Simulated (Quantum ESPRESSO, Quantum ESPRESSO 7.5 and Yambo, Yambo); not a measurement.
# Quasiparticle gap of AgBr (Bromargyrite) in Yambo

Wanted: ground state, empty states, screening and self-energy for AgBr (Bromargyrite).

Main program and level: Quantum ESPRESSO 7.5 and Yambo 5.3.0; PBE and many-body steps on it, plane waves.

## 1. Starting point

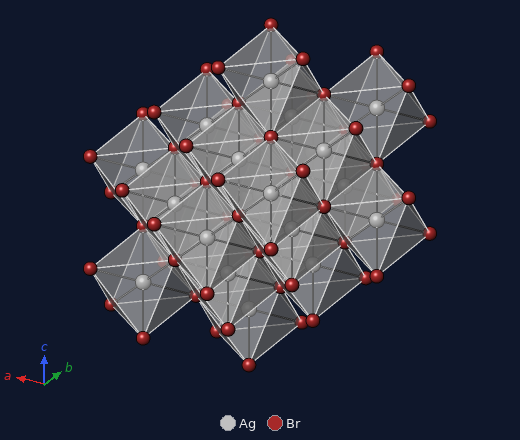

The starting structure, seen from a free direction (silver light grey, bromine red). 1×2×1 cells are drawn. This picture shows the conventional cell, with its axes. Some periodic images of atoms are drawn too.

The cell and positions come from the Crystallography Open Database and are kept as given unless a step says otherwise.

## 2. Ground state

This step: Quantum ESPRESSO 7.5; DFT, PBE, plane waves, norm-conserving pseudopotentials.

The ground-state density comes first.

Input file pw.in:

```
&control
  calculation = 'scf'
  prefix = 'x'
  outdir = 'o'
  pseudo_dir = 'pseudo'
/
&system
  ibrav = 0
  nat = 2
  ntyp = 2
  ecutwfc = 76.0
  nbnd = 23
  force_symmorphic = .true.
/
&electrons
  conv_thr = 1e-10
  electron_maxstep = 80
  mixing_beta = 0.5
/
ATOMIC_SPECIES
  Ag 107.87 Ag.upf
  Br 79.904 Br.upf
CELL_PARAMETERS angstrom
  0.0000000000 2.8872500000 2.8872500000
  2.8872500000 -0.0000000000 2.8872500000
  2.8872500000 2.8872500000 0.0000000000
ATOMIC_POSITIONS crystal
  Ag 0.0000000000 0.0000000000 0.0000000000
  Br 0.5000000000 0.5000000000 0.5000000000
K_POINTS automatic
  6 6 6 0 0 0
```

Run with:

```
$ OMP_NUM_THREADS=1 mpirun -n 4 pw.x -nk 4 -in pw.in > pw.out
```

Output:

```text
Program PWSCF v.7.5 starts

     This program is part of the open-source Quantum ESPRESSO suite
     for quantum simulation of materials; please cite
         "P. Giannozzi et al., J. Phys.:Condens. Matter 21 395502 (2009);
         "P. Giannozzi et al., J. Phys.:Condens. Matter 29 465901 (2017);
         "P. Giannozzi et al., J. Chem. Phys. 152 154105 (2020);
     in publications or presentations arising from this work. More details at
     Message from routine setup:
     using ibrav=0 with symmetry is DISCOURAGED, use correct ibrav instead

     G-vector sticks info

     bravais-lattice index     =            0
     lattice parameter (alat)  =       7.7161  a.u.
     unit-cell volume          =     324.8477 (a.u.)^3
     number of atoms/cell      =            2
     number of atomic types    =            2
     number of electrons       =        36.00
     number of Kohn-Sham states=           23
     kinetic-energy cutoff     =      76.0000  Ry
     charge density cutoff     =     304.0000  Ry
     scf convergence threshold =      1.0E-10
     mixing beta               =       0.5000
     number of iterations used =            8  plain     mixing
     Exchange-correlation= PBE
                           (   1   4   3   4   0   0   0)

     celldm(1)=   7.716107  celldm(2)=   0.000000  celldm(3)=   0.000000
     celldm(4)=   0.000000  celldm(5)=   0.000000  celldm(6)=   0.000000

     crystal axes: (cart. coord. in units of alat)
               a(1) = (   0.000000   0.707107   0.707107 )
               a(2) = (   0.707107  -0.000000   0.707107 )
               a(3) = (   0.707107   0.707107   0.000000 )

     reciprocal axes: (cart. coord. in units 2 pi/alat)
               b(1) = ( -0.707107  0.707107  0.707107 )
               b(2) = (  0.707107 -0.707107  0.707107 )
               b(3) = (  0.707107  0.707107 -0.707107 )
     Pseudo is Norm-conserving + core correction, Zval = 19.0
     Generated using ONCVPSP code by D. R. Hamann
     Using radial grid of 1538 points,  6 beta functions with:
     Pseudo is Norm-conserving + core correction, Zval = 17.0
     Generated using ONCVPSP code by D. R. Hamann
     Using radial grid of 1098 points,  6 beta functions with:
     Ag               19.00   107.87000     Ag( 1.00)
     Br               17.00    79.90400     Br( 1.00)

     48 Sym. Ops., with inversion, found

   Cartesian axes

     site n.     atom                  positions (alat units)
         1        Ag     tau(   1) = (   0.0000000   0.0000000   0.0000000  )
         2        Br     tau(   2) = (   0.7071068   0.7071068   0.7071068  )

     number of k points=    16
                       cart. coord. in units 2pi/alat
        k(    1) = (   0.0000000   0.0000000   0.0000000), wk =   0.0092593
        k(    2) = (   0.1178511   0.1178511  -0.1178511), wk =   0.0740741
        k(    3) = (   0.2357023   0.2357023  -0.2357023), wk =   0.0740741
        k(    4) = (  -0.3535534  -0.3535534   0.3535534), wk =   0.0370370
        k(    5) = (   0.2357023   0.0000000  -0.0000000), wk =   0.0555556
        k(    6) = (   0.3535534   0.1178511  -0.1178511), wk =   0.2222222
        k(    7) = (  -0.2357023  -0.4714045   0.4714045), wk =   0.2222222
        k(    8) = (  -0.1178511  -0.3535534   0.3535534), wk =   0.2222222
        k(    9) = (   0.0000000  -0.2357023   0.2357023), wk =   0.1111111
        k(   10) = (   0.4714045   0.0000000  -0.0000000), wk =   0.0555556
     [... 4 further rows ...]
        k(   15) = (  -0.1178511  -0.3535534   0.5892557), wk =   0.2222222
        k(   16) = (  -0.7071068   0.2357023   0.0000000), wk =   0.1111111

     Dense  grid:    29123 G-vectors     FFT dimensions: (  45,  45,  45)

     Initial potential from superposition of free atoms

     starting charge      35.9995, renormalised to      36.0000
     Starting wfcs are   19 randomized atomic wfcs +    4 random wfcs

     per-process dynamical memory:    29.6 Mb

     Self-consistent Calculation

     iteration #  1     ecut=    76.00 Ry     beta= 0.50

     Threshold (ethr) on eigenvalues was too large:
     Diagonalizing with lowered threshold

     total energy              =    -580.82742874 Ry
     estimated scf accuracy    <       0.02654878 Ry

     iteration #  2     ecut=    76.00 Ry     beta= 0.50

     total energy              =    -580.83468106 Ry
     estimated scf accuracy    <       0.00494654 Ry

     iteration #  3     ecut=    76.00 Ry     beta= 0.50

     total energy              =    -580.83557517 Ry
     estimated scf accuracy    <       0.00030962 Ry

     iteration #  4     ecut=    76.00 Ry     beta= 0.50

     total energy              =    -580.83560811 Ry
     estimated scf accuracy    <       0.00002358 Ry

     iteration #  5     ecut=    76.00 Ry     beta= 0.50

     total energy              =    -580.83561060 Ry
     estimated scf accuracy    <       0.00000160 Ry

     iteration #  6     ecut=    76.00 Ry     beta= 0.50

     total energy              =    -580.83561080 Ry
     estimated scf accuracy    <       0.00000002 Ry

     iteration #  7     ecut=    76.00 Ry     beta= 0.50

     total energy              =    -580.83561081 Ry
     estimated scf accuracy    <          2.2E-09 Ry

     iteration #  8     ecut=    76.00 Ry     beta= 0.50

     total energy              =    -580.83561081 Ry
     estimated scf accuracy    <          3.8E-10 Ry

     iteration #  9     ecut=    76.00 Ry     beta= 0.50

     End of self-consistent calculation

          k = 0.0000 0.0000 0.0000 (  3695 PWs)   bands (ev):

   -80.6914 -51.2099 -51.2099 -51.2095 -51.2095 -51.2095 -44.2125 -44.2125
   -44.2125  -5.5764   6.6720   6.6720   6.6720   6.6726   6.6726   7.5251
     7.5251   7.5251  10.0695  19.3263  19.3263  19.3263  20.6112

          k = 0.1179 0.1179-0.1179 (  3632 PWs)   bands (ev):

   -80.6912 -51.2099 -51.2099 -51.2095 -51.2095 -51.2095 -44.2129 -44.2125
   -44.2125  -5.4768   6.0307   6.1077   6.1077   6.7427   6.7427   7.1277
     8.2043   8.2043  11.3616  17.4621  18.5440  18.5440  20.3500

          k = 0.2357 0.2357-0.2357 (  3633 PWs)   bands (ev):

   -80.6912 -51.2099 -51.2099 -51.2095 -51.2095 -51.2095 -44.2136 -44.2126
   -44.2126  -5.2644   4.7818   5.5376   5.5376   6.8890   6.8890   7.2082
     9.0342   9.0342  12.8929  16.0160  16.8812  16.8812  20.7101

          k =-0.3536-0.3536 0.3536 (  3648 PWs)   bands (ev):

     [... further k-points ...]

     highest occupied, lowest unoccupied level (ev):     9.3930   10.0695

!    total energy              =    -580.83561081 Ry
     estimated scf accuracy    <          9.5E-12 Ry

     The total energy is the sum of the following terms:
     one-electron contribution =    -317.34591710 Ry
     hartree contribution      =     165.01635383 Ry
     xc contribution           =     -90.89128098 Ry
     ewald contribution        =    -337.61476655 Ry

     convergence has been achieved in   9 iterations

     XML data file, charge density, pseudopotentials, collected wavefunctions

=------------------------------------------------------------------------------=
   JOB DONE.
=------------------------------------------------------------------------------=
```

The job ended after 9 s (4 MPI ranks of Intel Xeon 6975P-C (Granite Rapids), shared host; peak memory 0.29 GiB).

Numbers from this step:

- total energy: -7902.6711 eV
- gap: 0.6765 eV
- k of the valence top: 0, 0, -0.5
- k of the conduction bottom: 0, 0, 0
- least direct gap: 2.544 eV

The gap is indirect, with the least direct gap 1.87 eV higher.

## 3. Bands along the symmetry lines

The cheap functional maps the bands first; the places of the edges decide which points the dearer methods must see.

Input file pw.in:

```
&control
  calculation = 'bands'
  prefix = 'x'
  outdir = 'o'
  pseudo_dir = 'pseudo'
/
&system
  ibrav = 0
  nat = 2
  ntyp = 2
  ecutwfc = 76.0
  nbnd = 24
  force_symmorphic = .true.
/
&electrons
  conv_thr = 1e-9
  electron_maxstep = 80
  diago_full_acc = .true.
  diago_thr_init = 5e-6
/
ATOMIC_SPECIES
  Ag 107.87 Ag.upf
  Br 79.904 Br.upf
CELL_PARAMETERS angstrom
  0.0000000000 2.8872500000 2.8872500000
  2.8872500000 -0.0000000000 2.8872500000
  2.8872500000 2.8872500000 0.0000000000
ATOMIC_POSITIONS crystal
  Ag 0.0000000000 0.0000000000 0.0000000000
  Br 0.5000000000 0.5000000000 0.5000000000
K_POINTS crystal
  50
  0.00000000 0.00000000 0.00000000 1
  0.06250000 0.00000000 0.06250000 1
  0.12500000 0.00000000 0.12500000 1
  0.18750000 0.00000000 0.18750000 1
  0.25000000 0.00000000 0.25000000 1
  0.31250000 0.00000000 0.31250000 1
  0.37500000 0.00000000 0.37500000 1
  0.43750000 0.00000000 0.43750000 1
  0.50000000 0.00000000 0.50000000 1
  0.51562500 0.03125000 0.51562500 1
  0.53125000 0.06250000 0.53125000 1
  0.54687500 0.09375000 0.54687500 1
  0.56250000 0.12500000 0.56250000 1
  0.57812500 0.15625000 0.57812500 1
  0.59375000 0.18750000 0.59375000 1
  0.60937500 0.21875000 0.60937500 1
  0.62500000 0.25000000 0.62500000 1
  0.37500000 0.37500000 0.75000000 1
  0.32812500 0.32812500 0.65625000 1
  0.28125000 0.28125000 0.56250000 1
  0.23437500 0.23437500 0.46875000 1
  0.18750000 0.18750000 0.37500000 1
  0.14062500 0.14062500 0.28125000 1
  0.09375000 0.09375000 0.18750000 1
  0.04687500 0.04687500 0.09375000 1
  0.00000000 0.00000000 0.00000000 1
  0.06250000 0.06250000 0.06250000 1
  0.12500000 0.12500000 0.12500000 1
  0.18750000 0.18750000 0.18750000 1
  0.25000000 0.25000000 0.25000000 1
  0.31250000 0.31250000 0.31250000 1
  0.37500000 0.37500000 0.37500000 1
  0.43750000 0.43750000 0.43750000 1
  0.50000000 0.50000000 0.50000000 1
  0.50000000 0.46875000 0.53125000 1
  0.50000000 0.43750000 0.56250000 1
  0.50000000 0.40625000 0.59375000 1
  0.50000000 0.37500000 0.62500000 1
  0.50000000 0.34375000 0.65625000 1
  0.50000000 0.31250000 0.68750000 1
  0.50000000 0.28125000 0.71875000 1
  0.50000000 0.25000000 0.75000000 1
  0.50000000 0.21875000 0.71875000 1
  0.50000000 0.18750000 0.68750000 1
  0.50000000 0.15625000 0.65625000 1
  0.50000000 0.12500000 0.62500000 1
  0.50000000 0.09375000 0.59375000 1
  0.50000000 0.06250000 0.56250000 1
  0.50000000 0.03125000 0.53125000 1
  0.50000000 0.00000000 0.50000000 1
```

Output:

```text
[banner, memory and clock lines left out]
Program PWSCF v.7.5 starts

     Atomic positions and unit cell read from directory:
     o/x.save/

     Message from routine setup:
     using ibrav=0 with symmetry is DISCOURAGED, use correct ibrav instead

     G-vector sticks info

     bravais-lattice index     =            0
     lattice parameter (alat)  =       7.7161  a.u.
     unit-cell volume          =     324.8477 (a.u.)^3
     number of atoms/cell      =            2
     number of atomic types    =            2
     number of electrons       =        36.00
     number of Kohn-Sham states=           24
     kinetic-energy cutoff     =      76.0000  Ry
     charge density cutoff     =     304.0000  Ry
     Exchange-correlation= PBE
                           (   1   4   3   4   0   0   0)

     celldm(1)=   7.716107  celldm(2)=   0.000000  celldm(3)=   0.000000
     celldm(4)=   0.000000  celldm(5)=   0.000000  celldm(6)=   0.000000

     crystal axes: (cart. coord. in units of alat)
               a(1) = (   0.000000   0.707107   0.707107 )
               a(2) = (   0.707107  -0.000000   0.707107 )
               a(3) = (   0.707107   0.707107   0.000000 )

     reciprocal axes: (cart. coord. in units 2 pi/alat)
               b(1) = ( -0.707107  0.707107  0.707107 )
               b(2) = (  0.707107 -0.707107  0.707107 )
               b(3) = (  0.707107  0.707107 -0.707107 )
     Pseudo is Norm-conserving + core correction, Zval = 19.0
     Generated using ONCVPSP code by D. R. Hamann
     Using radial grid of 1538 points,  6 beta functions with:
     Pseudo is Norm-conserving + core correction, Zval = 17.0
     Generated using ONCVPSP code by D. R. Hamann
     Using radial grid of 1098 points,  6 beta functions with:
     Ag               19.00   107.87000     Ag( 1.00)
     Br               17.00    79.90400     Br( 1.00)

     48 Sym. Ops., with inversion, found

   Cartesian axes

     site n.     atom                  positions (alat units)
         1        Ag     tau(   1) = (   0.0000000   0.0000000   0.0000000  )
         2        Br     tau(   2) = (   0.7071068   0.7071068   0.7071068  )

     number of k points=    50
                       cart. coord. in units 2pi/alat
        k(    1) = (   0.0000000   0.0000000   0.0000000), wk =   0.0400000
        k(    2) = (   0.0000000   0.0883883   0.0000000), wk =   0.0400000
        k(    3) = (   0.0000000   0.1767767   0.0000000), wk =   0.0400000
[...]
[... 38 further rows ...]
        k(   49) = (   0.0441942   0.7071068   0.0000000), wk =   0.0400000
        k(   50) = (   0.0000000   0.7071068   0.0000000), wk =   0.0400000

     Dense  grid:    29123 G-vectors     FFT dimensions: (  45,  45,  45)

     The potential is recalculated from file :
     o/x.save/charge-density

     Starting wfcs are   19 randomized atomic wfcs +    5 random wfcs

     Band Structure Calculation

     End of band structure calculation

          k = 0.0000 0.0000 0.0000 (  3695 PWs)   bands (ev):

   -80.6914 -51.2099 -51.2099 -51.2095 -51.2095 -51.2095 -44.2126 -44.2126
   -44.2126  -5.5764   6.6719   6.6719   6.6719   6.6726   6.6726   7.5251
     7.5251   7.5251  10.0695  19.3263  19.3263  19.3263  20.6109  21.1270

          k = 0.0000 0.0884 0.0000 (  3655 PWs)   bands (ev):

[...]
k = 0.0000 0.1768 0.0000 (  3643 PWs)   bands (ev):

[...]
k =-0.0000 0.2652 0.0000 (  3635 PWs)   bands (ev):

[...]
k = 0.0000 0.4419-0.0000 (  3619 PWs)   bands (ev):

[...]
k =-0.0000 0.5303 0.0000 (  3623 PWs)   bands (ev):

[...]
k = 0.0000 0.6187-0.0000 (  3624 PWs)   bands (ev):

[...]
k = 0.4640 0.4640-0.0000 (  3627 PWs)   bands (ev):

[...]
k = 0.3315 0.3315-0.0000 (  3635 PWs)   bands (ev):

[...]
k = 0.3094 0.7071-0.0000 (  3656 PWs)   bands (ev):

[...]
k = 0.2210 0.7071-0.0000 (  3636 PWs)   bands (ev):

[...]
k = 0.1768 0.7071-0.0000 (  3634 PWs)   bands (ev):

[...]
k = 0.0442 0.7071 0.0000 (  3614 PWs)   bands (ev):

[...]
k = 0.0000 0.7071 0.0000 (  3612 PWs)   bands (ev):

[...]
-44.2131  -5.1219   5.2448   6.4122   6.6477   6.6477   6.8265   7.0645
     7.0645   7.1540  11.0344  16.4868  18.3896  20.3618  20.3618  24.3149

     XML data file, pseudopotentials, collected wavefunctions
```

Run time: 6.5 s. Hardware: 4 MPI ranks; peak memory 0.26 GiB.

This step gave:

```yaml
gap: 0.6765 eV
k_of_the_valence_top: 0.5, 0.5, 0.5
k_of_the_conduction_bottom: 0, 0, 0
least_direct_gap: 2.544 eV
```

The gap is 0.676 eV, as in the run before at this level.

Electronic bands along the path, in eV, zero at the top of the highest filled band:

```csv
point,band 15,band 16,band 17,band 18,band 19,band 20,band 21,band 22
Γ,-2.72,-1.87,-1.87,-1.87,0.68,9.93,9.93,9.93
X,-2.57,-2.33,-2.33,-2.24,1.64,7.09,9.00,10.97
U,-2.38,-2.16,-1.97,-1.17,2.98,6.84,8.21,9.15
jump to K,-2.38,-2.16,-1.97,-1.17,2.98,6.84,8.21,9.15
Γ,-2.72,-1.87,-1.87,-1.87,0.68,9.93,9.93,9.93
L,-2.43,-2.09,0.00,0.00,3.79,6.49,6.81,6.81
W,-2.32,-2.23,-2.23,-1.48,3.76,7.15,7.68,7.68
X,-2.57,-2.33,-2.33,-2.24,1.64,7.09,9.00,10.97
```

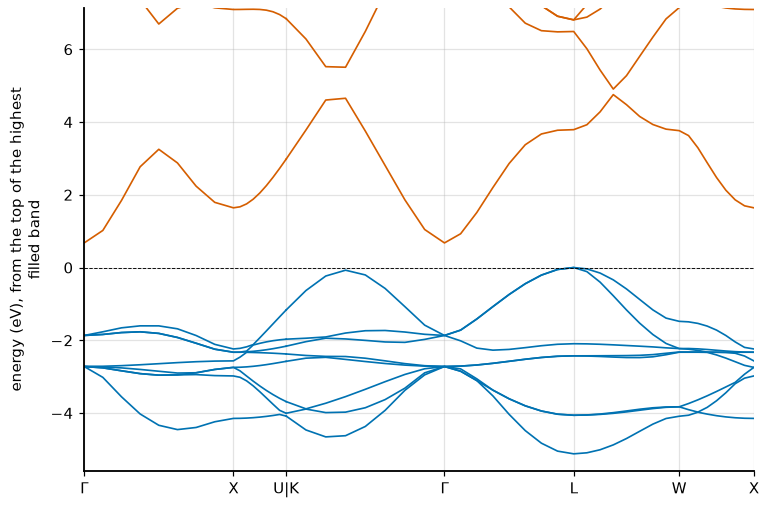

Electronic bands along the path; lines of filled and empty bands in two colours.

## 4. Empty states on the mesh, 4×4×4 mesh, 218 bands

The sums over transitions need many empty states on a uniform mesh; this step solves for them.

Input file pw.in:

```
&control
  calculation = 'nscf'
  prefix = 'x'
  outdir = 'o'
  pseudo_dir = 'pseudo'
/
&system
  ibrav = 0
  nat = 2
  ntyp = 2
  ecutwfc = 76.0
  nbnd = 218
  force_symmorphic = .true.
/
&electrons
  conv_thr = 1e-9
  electron_maxstep = 80
  diago_full_acc = .true.
  diago_thr_init = 5e-6
/
ATOMIC_SPECIES
  Ag 107.87 Ag.upf
  Br 79.904 Br.upf
CELL_PARAMETERS angstrom
  0.0000000000 2.8872500000 2.8872500000
  2.8872500000 -0.0000000000 2.8872500000
  2.8872500000 2.8872500000 0.0000000000
ATOMIC_POSITIONS crystal
  Ag 0.0000000000 0.0000000000 0.0000000000
  Br 0.5000000000 0.5000000000 0.5000000000
K_POINTS automatic
  4 4 4 0 0 0
```

Output:

```text
[banner, memory and clock lines left out]
Program PWSCF v.7.5 starts

     Atomic positions and unit cell read from directory:
     o/x.save/

     Message from routine setup:
     using ibrav=0 with symmetry is DISCOURAGED, use correct ibrav instead

     G-vector sticks info

     bravais-lattice index     =            0
     lattice parameter (alat)  =       7.7161  a.u.
     unit-cell volume          =     324.8477 (a.u.)^3
     number of atoms/cell      =            2
     number of atomic types    =            2
     number of electrons       =        36.00
     number of Kohn-Sham states=          218
     kinetic-energy cutoff     =      76.0000  Ry
     charge density cutoff     =     304.0000  Ry
     Exchange-correlation= PBE
                           (   1   4   3   4   0   0   0)

     celldm(1)=   7.716107  celldm(2)=   0.000000  celldm(3)=   0.000000
     celldm(4)=   0.000000  celldm(5)=   0.000000  celldm(6)=   0.000000

     crystal axes: (cart. coord. in units of alat)
               a(1) = (   0.000000   0.707107   0.707107 )
               a(2) = (   0.707107  -0.000000   0.707107 )
               a(3) = (   0.707107   0.707107   0.000000 )

     reciprocal axes: (cart. coord. in units 2 pi/alat)
               b(1) = ( -0.707107  0.707107  0.707107 )
               b(2) = (  0.707107 -0.707107  0.707107 )
               b(3) = (  0.707107  0.707107 -0.707107 )
     Pseudo is Norm-conserving + core correction, Zval = 19.0
     Generated using ONCVPSP code by D. R. Hamann
     Using radial grid of 1538 points,  6 beta functions with:
     Pseudo is Norm-conserving + core correction, Zval = 17.0
     Generated using ONCVPSP code by D. R. Hamann
     Using radial grid of 1098 points,  6 beta functions with:
     Ag               19.00   107.87000     Ag( 1.00)
     Br               17.00    79.90400     Br( 1.00)

     48 Sym. Ops., with inversion, found

   Cartesian axes

     site n.     atom                  positions (alat units)
         1        Ag     tau(   1) = (   0.0000000   0.0000000   0.0000000  )
         2        Br     tau(   2) = (   0.7071068   0.7071068   0.7071068  )

     number of k points=     8
                       cart. coord. in units 2pi/alat
        k(    1) = (   0.0000000   0.0000000   0.0000000), wk =   0.0312500
        k(    2) = (   0.1767767   0.1767767  -0.1767767), wk =   0.2500000
        k(    3) = (  -0.3535534  -0.3535534   0.3535534), wk =   0.1250000
[...]
k(    7) = (  -0.7071068   0.0000000   0.0000000), wk =   0.0937500
        k(    8) = (  -0.7071068   0.3535534   0.0000000), wk =   0.1875000

     Dense  grid:    29123 G-vectors     FFT dimensions: (  45,  45,  45)

     The potential is recalculated from file :
     o/x.save/charge-density

     Starting wfcs are   19 randomized atomic wfcs +  199 random wfcs

     Band Structure Calculation

     End of band structure calculation

          k = 0.0000 0.0000 0.0000 (  3695 PWs)   bands (ev):

   -80.6914 -51.2099 -51.2099 -51.2095 -51.2095 -51.2095 -44.2126 -44.2126
   -44.2126  -5.5764   6.6719   6.6719   6.6719   6.6726   6.6726   7.5251
     7.5251   7.5251  10.0695  19.3263  19.3263  19.3263  20.6109  21.1269
[...]
[... 16 further rows ...]
[...]
154.6064 156.2822

          k = 0.1768 0.1768-0.1768 (  3647 PWs)   bands (ev):

[...]
[... 16 further rows ...]
[...]
154.5457 154.5458

          k =-0.3536-0.3536 0.3536 (  3648 PWs)   bands (ev):

[...]
66.0470  66.8333  67.2346  67.8987  68.3265  68.3265  70.0729  70.0729
     [... 16 further rows ...]
   145.4588 146.8847 148.1531 148.1531 148.9184 148.9184 150.8569 151.1782
   151.1782 151.7489

          k = 0.3536 0.0000 0.0000 (  3615 PWs)   bands (ev):

     [... further k-points ...]

     highest occupied, lowest unoccupied level (ev):     9.3930   10.0695

     XML data file, pseudopotentials, collected wavefunctions
```

It took 17 s on 4 MPI ranks; peak memory 0.51 GiB; 68 s of CPU time.

Numbers from this step:

```yaml
gap: 0.6765 eV
k_of_the_valence_top: 0, 0, -0.5
k_of_the_conduction_bottom: 0, 0, 0
least_direct_gap: 2.544 eV
k_points_computed: 8
lowest_point_of_the_top_converged_band_above_the_valence_top: 140.0635 eV
```

On this mesh the gap is 0.676 eV.

(Part 1 of 2 ends here.)

[Paths, hosts, dates, memory and timing lines, banners, echoed tables and standing remarks are left out of the program output.]

[Logs are printed without paths, hosts, clocks, repeated set-up lines and the standing remarks that a program may print on its own settings, such as how far it seeks lower states.]

[Runs of the session that timed out or met a known fault of the program may be left out.]

[Hosts, paths, dates, database ids (printed as entryN), source tags and the programs' standing remarks are cut or masked in the printed files.]
